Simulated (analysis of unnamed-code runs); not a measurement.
# Charge states of V_F in MgF₂

An F vacancy (V_F) in MgF₂ (P4₂/mnm), in a supercell of 72 atoms, by PBEsol in SIESTA. Zero on the horizontal axis is the valence edge.

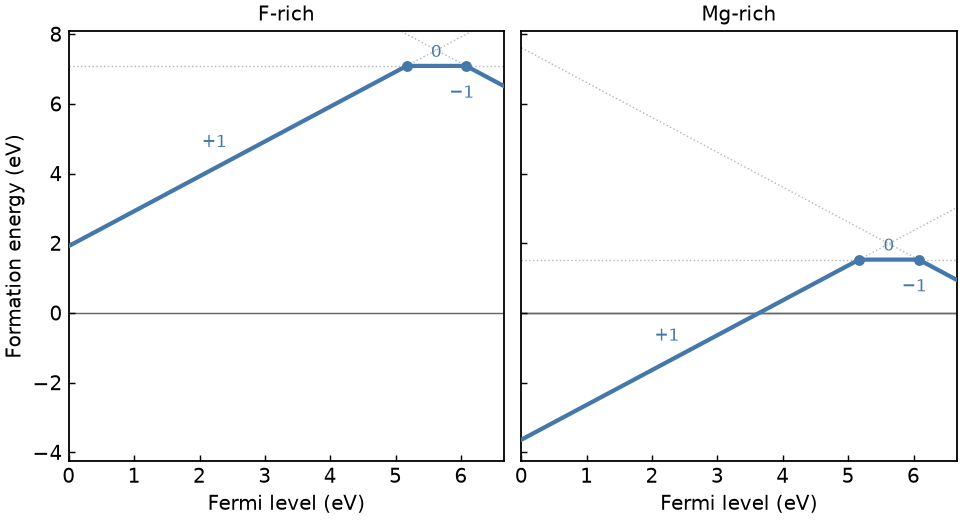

From the valence edge to the conduction edge the lowest charge state goes +1 → 0 → −1. The transition levels are ε(+1/0) = 5.17 eV and ε(0/−1) = 6.08 eV, counted from the valence edge. Going from F-rich to Mg-rich conditions lowers all formation energies by 5.56 eV and leaves the transition levels where they are. Dotted lines continue the other charge states. Under Mg-rich conditions the energy falls below zero for some positions of the Fermi level, where the crystal would take up the defect by itself. Compounds other than the host aren't considered in these limits. Charge states from +1 to −1 were run. The corrections for finite cell size reach 0.39 eV. PBEsol gives a gap of 6.66 eV, probably less than the measured one, and it can misplace deep levels by an eV or more.

Values given without a source come from calculations.

Wall times in the study that this comes from, which may hold more runs than are used here, all on 1 thread of Arm Neoverse V2, shared host:

| program | run | level | formula | atoms | charge | k-mesh | cutoff | basis | runs | wall time |
| --- | --- | --- | --- | --- | --- | --- | --- | --- | --- | --- |
| Quantum ESPRESSO's pw.x | SCF | PBEsol | MgF2 | 6 | 0 | 8×8×10 | 1142.9 eV | – | 1 | 2.7 min |
| Quantum ESPRESSO's pw.x and pp.x | SCF and post-processing | PBEsol | MgF2 | 72 | 0 | – | 1142.9 eV | – | 1 | 13 min |
| Quantum ESPRESSO's pw.x and pp.x | SCF and post-processing | PBEsol | Mg24F47 | 71 | -1 to +1 | – | 1142.9 eV | – | 2 | 14 min each |
| Quantum ESPRESSO's pw.x and pp.x | SCF and post-processing | PBEsol, spin-polarised | Mg24F47 | 71 | 0 | – | 1142.9 eV | – | 1 | 36 min |
